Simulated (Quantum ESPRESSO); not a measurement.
# Carriers in SrZrO3, part 5 of 7

Wanted: the gap, valleys, effective masses and constant-relaxation-time transport of SrZrO3.

Quantum ESPRESSO 7.5; DFT PBEsol, scalar-relativistic, plane waves, GBRV ultrasoft pseudopotentials.

So far, gap on the ground-state mesh (eV): step 2 (a first look on a coarse mesh) 3.23; step 3 (relaxation) 3.26. The relaxed cell has a = 5.740, c = 4.169 Å (conventional setting).

### 6. Bands along a path

Eigenvalues along a path through the zone show the dispersion between the points of the mesh.

A path through the symmetry points, for the eye.

bands.in

```
 &control
  verbosity = 'high'
    calculation='bands',
    prefix='x',
    outdir='./tmp',
    pseudo_dir='./pseudo',
 /
 &system
  nbnd = 56
    ibrav=0,
    nat=10,
    ntyp=3,
    ecutwfc=45.0,
    ecutrho=270.0,
    occupations='fixed',
 /
 &electrons
  diago_full_acc = .true.
  diago_thr_init = 1.0d-9
    conv_thr=1.0d-12,
    mixing_beta=0.7,
    electron_maxstep=100,
 /
ATOMIC_SPECIES
 Sr     87.6200  Sr.upf
 Zr     91.2240  Zr.upf
 O      15.9990  O.upf
CELL_PARAMETERS angstrom
     5.740226570    0.000000000    0.000000000
     0.000000000    5.740226570    0.000000000
     0.000000000    0.000000000    4.168854279
ATOMIC_POSITIONS crystal
 Sr     0.000000000   0.500000000   0.000000000
 Sr     0.500000000   0.000000000   0.000000000
 Zr     0.500000000   0.500000000   0.500000000
 Zr     0.000000000   0.000000000   0.500000000
 O      0.500000000   0.500000000   0.000000000
 O      0.000000000   0.000000000   0.000000000
 O      0.808613053   0.691386947   0.500000000
 O      0.191386947   0.308613053   0.500000000
 O      0.308613053   0.808613053   0.500000000
 O      0.691386947   0.191386947   0.500000000
K_POINTS crystal
 75
   0.000000000  0.000000000  0.000000000 1
   0.000000000  0.062500000  0.000000000 1
   0.000000000  0.125000000  0.000000000 1
   0.000000000  0.187500000  0.000000000 1
   0.000000000  0.250000000  0.000000000 1
   0.000000000  0.312500000  0.000000000 1
   0.000000000  0.375000000  0.000000000 1
   0.000000000  0.437500000  0.000000000 1
      [... 67 more points cut here ...]
```

The run is started by

```console
$ OMP_NUM_THREADS=1 mpirun -n 4 pw.x -nk 4 -in bands.in > bands.out
```

What it wrote:

```text
[banner, memory and clock lines left out]
Program PWSCF v.7.5

     Atomic positions and unit cell read from directory:
     ./tmp/x.save/

     Message from routine setup:
     using ibrav=0 with symmetry is DISCOURAGED, use correct ibrav instead

     G-vector sticks info

     bravais-lattice index     =            0
     lattice parameter (alat)  =      10.8475  a.u.
     unit-cell volume          =     926.9822 (a.u.)^3
     number of atoms/cell      =           10
     number of atomic types    =            3
     number of electrons       =        80.00
     number of Kohn-Sham states=           56
     kinetic-energy cutoff     =      45.0000  Ry
     charge density cutoff     =     270.0000  Ry
     Exchange-correlation= SLA  PW   PSX  PSC
                           (   1   4  10   8   0   0   0)

     celldm(1)=  10.847456  celldm(2)=   0.000000  celldm(3)=   0.000000
     celldm(4)=   0.000000  celldm(5)=   0.000000  celldm(6)=   0.000000

     crystal axes: (cart. coord. in units of alat)
               a(1) = (   1.000000   0.000000   0.000000 )
               a(2) = (   0.000000   1.000000   0.000000 )
               a(3) = (   0.000000   0.000000   0.726253 )

     reciprocal axes: (cart. coord. in units 2 pi/alat)
               b(1) = (  1.000000  0.000000  0.000000 )
               b(2) = (  0.000000  1.000000  0.000000 )
               b(3) = (  0.000000  0.000000  1.376931 )

     PseudoPot. # 1 for Sr read from file:
     ./pseudo/Sr.upf
     Pseudo is Ultrasoft + core correction, Zval = 10.0
     Using radial grid of  883 points,  6 beta functions with:
                l(1) =   0
                l(2) =   0
                l(3) =   1
                l(4) =   1
                l(5) =   2
                l(6) =   2
     Q(r) pseudized with  6 coefficients,  rinner =    1.400   1.400   1.400
                                                       1.400   1.400

     PseudoPot. # 2 for Zr read from file:
     ./pseudo/Zr.upf
     Pseudo is Ultrasoft + core correction, Zval = 12.0
     Using radial grid of  887 points,  6 beta functions with:
                l(1) =   0
                l(2) =   0
                l(3) =   1
                l(4) =   1
                l(5) =   2
                l(6) =   2
     Q(r) pseudized with  6 coefficients,  rinner =    1.200   1.200   1.200
                                                       1.200   1.200

     PseudoPot. # 3 for O  read from file:
     ./pseudo/O.upf
     Pseudo is Ultrasoft + core correction, Zval =  6.0
     Using radial grid of  737 points,  5 beta functions with:
                l(1) =   0
                l(2) =   0
                l(3) =   1
                l(4) =   1
                l(5) =   2
     Q(r) pseudized with  8 coefficients,  rinner =    0.900   0.900   0.900
                                                       0.900   0.900

     atomic species   valence    mass     pseudopotential
     Sr               10.00    87.62000     Sr( 1.00)
     Zr               12.00    91.22400     Zr( 1.00)
     O                 6.00    15.99900     O ( 1.00)

     16 Sym. Ops., with inversion, found ( 8 have fractional translation)

   Cartesian axes

     site n.     atom                  positions (alat units)
         1        Sr     tau(   1) = (   0.0000000   0.5000000   0.0000000  )
         2        Sr     tau(   2) = (   0.5000000   0.0000000   0.0000000  )
         3        Zr     tau(   3) = (   0.5000000   0.5000000   0.3631263  )
         4        Zr     tau(   4) = (   0.0000000   0.0000000   0.3631263  )
         5        O      tau(   5) = (   0.5000000   0.5000000   0.0000000  )
         6        O      tau(   6) = (   0.0000000   0.0000000   0.0000000  )
         7        O      tau(   7) = (   0.8086131   0.6913869   0.3631263  )
         8        O      tau(   8) = (   0.1913869   0.3086131   0.3631263  )
         9        O      tau(   9) = (   0.3086131   0.8086131   0.3631263  )
        10        O      tau(  10) = (   0.6913869   0.1913869   0.3631263  )

   Crystallographic axes

     site n.     atom                  positions (cryst. coord.)
         1        Sr     tau(   1) = (  0.0000000  0.5000000  0.0000000  )
         2        Sr     tau(   2) = (  0.5000000  0.0000000  0.0000000  )
         3        Zr     tau(   3) = (  0.5000000  0.5000000  0.5000000  )
         4        Zr     tau(   4) = (  0.0000000  0.0000000  0.5000000  )
         5        O      tau(   5) = (  0.5000000  0.5000000  0.0000000  )
         6        O      tau(   6) = (  0.0000000  0.0000000  0.0000000  )
         7        O      tau(   7) = (  0.8086131  0.6913869  0.5000000  )
         8        O      tau(   8) = (  0.1913869  0.3086131  0.5000000  )
         9        O      tau(   9) = (  0.3086131  0.8086131  0.5000000  )
        10        O      tau(  10) = (  0.6913869  0.1913869  0.5000000  )

     number of k points=    75
                       cart. coord. in units 2pi/alat
        k(    1) = (   0.0000000   0.0000000   0.0000000), wk =   0.0266667
        k(    2) = (   0.0000000   0.0625000   0.0000000), wk =   0.0266667
        k(    3) = (   0.0000000   0.1250000   0.0000000), wk =   0.0266667
        k(    4) = (   0.0000000   0.1875000   0.0000000), wk =   0.0266667
        k(    5) = (   0.0000000   0.2500000   0.0000000), wk =   0.0266667
        k(    6) = (   0.0000000   0.3125000   0.0000000), wk =   0.0266667
        [...]

                       cryst. coord.
        k(    1) = (   0.0000000   0.0000000   0.0000000), wk =   0.0266667
        k(    2) = (   0.0000000   0.0625000   0.0000000), wk =   0.0266667
        k(    3) = (   0.0000000   0.1250000   0.0000000), wk =   0.0266667
        k(    4) = (   0.0000000   0.1875000   0.0000000), wk =   0.0266667
        k(    5) = (   0.0000000   0.2500000   0.0000000), wk =   0.0266667
        k(    6) = (   0.0000000   0.3125000   0.0000000), wk =   0.0266667
        [...]

     Dense  grid:    69441 G-vectors     FFT dimensions: (  60,  60,  45)

     Smooth grid:    37805 G-vectors     FFT dimensions: (  48,  48,  36)

     Dynamical RAM for                 wfc:       4.04 MB

     Dynamical RAM for     wfc (w. buffer):       4.04 MB

     Dynamical RAM for           str. fact:       3.18 MB

     Dynamical RAM for           local pot:       0.00 MB

     Dynamical RAM for          nlocal pot:      10.81 MB

     Dynamical RAM for                qrad:       3.96 MB

     Dynamical RAM for          rho,v,vnew:       6.89 MB

     Dynamical RAM for           G-vectors:       4.26 MB

     Dynamical RAM for          h,s,v(r/c):       0.57 MB

     Dynamical RAM for          <psi|beta>:       0.13 MB

     Dynamical RAM for                 psi:       8.07 MB

     Dynamical RAM for                hpsi:       8.07 MB

     Dynamical RAM for                spsi:       8.07 MB

     Dynamical RAM for      wfcinit/wfcrot:       8.15 MB

     Dynamical RAM for           addusdens:      51.65 MB

     Check: negative core charge=   -0.000003

     The potential is recalculated from file :
     ./tmp/x.save/charge-density

     negative rho (up, down):  2.643E-01 0.000E+00
     Starting wfcs are   76 randomized atomic wfcs

     Band Structure Calculation
     Davidson diagonalization with overlap

     Computing kpt #:     1  of    19 on this pool

     Computing kpt #:     2  of    19 on this pool

     Computing kpt #:     3  of    19 on this pool

     Computing kpt #:     4  of    19 on this pool

     Computing kpt #:     5  of    19 on this pool

     Computing kpt #:     6  of    19 on this pool

     Computing kpt #:     7  of    19 on this pool

     Computing kpt #:     8  of    19 on this pool

     Computing kpt #:     9  of    19 on this pool

     Computing kpt #:    10  of    19 on this pool

     Computing kpt #:    11  of    19 on this pool

     Computing kpt #:    12  of    19 on this pool

     Computing kpt #:    13  of    19 on this pool

     Computing kpt #:    14  of    19 on this pool

     Computing kpt #:    15  of    19 on this pool

     Computing kpt #:    16  of    19 on this pool

     Computing kpt #:    17  of    19 on this pool

     Computing kpt #:    18  of    19 on this pool

     Computing kpt #:    19  of    19 on this pool

     ethr =  1.00E-09,  avg # of iterations = 34.4

     End of band structure calculation

          k = 0.0000 0.0000 0.0000 (  4789 PWs)   bands (ev):

   -37.4743 -37.4651 -23.2526 -23.2285 -15.9661 -15.9661 -15.7257 -15.7075
   -15.6823 -15.6823  -7.1362  -6.9146  -6.7721  -6.7119  -6.2845  -6.2845
    -5.3929  -5.3929  -5.2562  -5.2000  -4.5915  -4.5915   5.2367   5.5411
     5.8541   6.7827   6.7827   7.5383   7.5383   7.6251   7.9241   7.9241
     8.4514   8.4760   8.5175   8.5175   8.5794   8.9938   9.1186   9.1186
    12.5171  12.5171  13.1438  14.1248  14.3491  14.9687  14.9687  15.2818
    16.0354  16.3452  17.2407  17.6346  17.8787  18.1933  18.1933  18.2980

          k = 0.0000 0.0625 0.0000 (  4777 PWs)   bands (ev):

   -37.4742 -37.4652 -23.2524 -23.2288 -15.9635 -15.9634 -15.7255 -15.7077
   -15.6851 -15.6851  -7.1378  -6.9256  -6.7678  -6.7077  -6.2846  -6.2772
    -5.3904  -5.3870  -5.2558  -5.2007  -4.5971  -4.5970   5.2575   5.5645
     5.8741   6.7904   6.7922   7.5150   7.5290   7.6213   7.9145   7.9149
     8.4000   8.4298   8.4788   8.5114   8.6785   8.9858   9.0685   9.0941
    12.5422  12.5465  13.1858  14.1708  14.3764  14.9476  14.9544  15.2997
    16.0628  16.3597  17.2460  17.6281  17.8903  18.1523  18.1706  18.2911

          k = 0.0000 0.1250 0.0000 (  4753 PWs)   bands (ev):

   -37.4739 -37.4654 -23.2517 -23.2295 -15.9558 -15.9555 -15.7250 -15.7082
   -15.6936 -15.6933  -7.1432  -6.9564  -6.7536  -6.6938  -6.2856  -6.2597
[...]
k = 0.0000 0.1875 0.0000 (  4753 PWs)   bands (ev):

[...]
16.2619  16.4525  17.2930  17.6047  17.8856  17.9627  18.0092  18.2307

     [... levels at further points cut ...]
          k = 0.5000 0.5000 0.6885 (  4712 PWs)   bands (ev):

   -37.4664 -37.4664 -23.2289 -23.2289 -15.9905 -15.9905 -15.9718 -15.9718
   -15.6649 -15.6649  -6.7648  -6.7648  -6.5535  -6.5535  -6.2961  -6.2961
    -5.2662  -5.2662  -4.8612  -4.8612  -4.3233  -4.3233   5.2404   5.2404
     5.4363   5.4363   5.5185   5.5185   6.8679   6.8679   7.4077   7.4077
     7.9845   7.9845   8.1301   8.1301   8.6109   8.6109   9.0456   9.0456
    14.7423  14.7423  15.1329  15.1329  15.8314  15.8314  16.5181  16.5181
    17.0511  17.0511  18.6929  18.6929  18.6999  18.6999  18.8989  18.8989

     XML data file, pseudopotentials, collected wavefunctions
```

Run time: 74 s. Hardware: 4 MPI ranks of Arm Neoverse V1, shared host; peak memory 0.11 GiB.

Electronic bands along the path, in eV, zero at the Fermi or highest occupied level of the dense run; v1 is the highest filled band, c1 the lowest empty one:

```csv
point,v4,v3,v2,v1,c1,c2,c3,c4
Γ,-0.68,-0.26,-0.14,-0.14,3.26,3.26,3.88,4.87
X,-0.59,-0.59,-0.32,-0.32,4.45,4.45,4.71,4.71
M,-0.49,-0.49,-0.36,-0.36,3.80,3.80,5.60,5.60
Γ,-0.68,-0.26,-0.14,-0.14,3.26,3.26,3.88,4.87
Z,-0.28,-0.25,0.00,0.00,4.19,5.82,5.82,5.84
R,-0.41,-0.41,-0.36,-0.36,5.43,5.43,6.09,6.09
A,-0.65,-0.65,-0.21,-0.21,5.48,5.48,5.88,5.88
Z,-0.28,-0.25,0.00,0.00,4.19,5.82,5.82,5.84
jump to X,-0.59,-0.59,-0.32,-0.32,4.45,4.45,4.71,4.71
R,-0.41,-0.41,-0.36,-0.36,5.43,5.43,6.09,6.09
jump to M,-0.49,-0.49,-0.36,-0.36,3.80,3.80,5.60,5.60
A,-0.65,-0.65,-0.21,-0.21,5.48,5.48,5.88,5.88
```

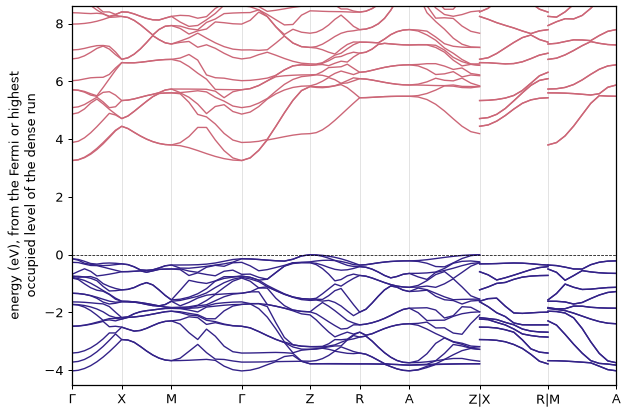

Electronic bands along the path; lines of filled and empty bands in two colours.

The path shows an indirect gap of 3.26 eV (valence top at Z, conduction bottom at Γ). The least direct gap is 3.40 eV.

(Continued in part 6 of 7.)

[Launcher and loader lines and one remark on files are left out of these logs.]

[Logs are printed without paths, hosts, clocks, repeated set-up lines and the standing remarks that a program may print on its own settings, such as how far it seeks lower states.]

[Hosts, paths, dates, database ids (printed as entryN), source tags and the programs' standing remarks are cut or masked in the printed files.]
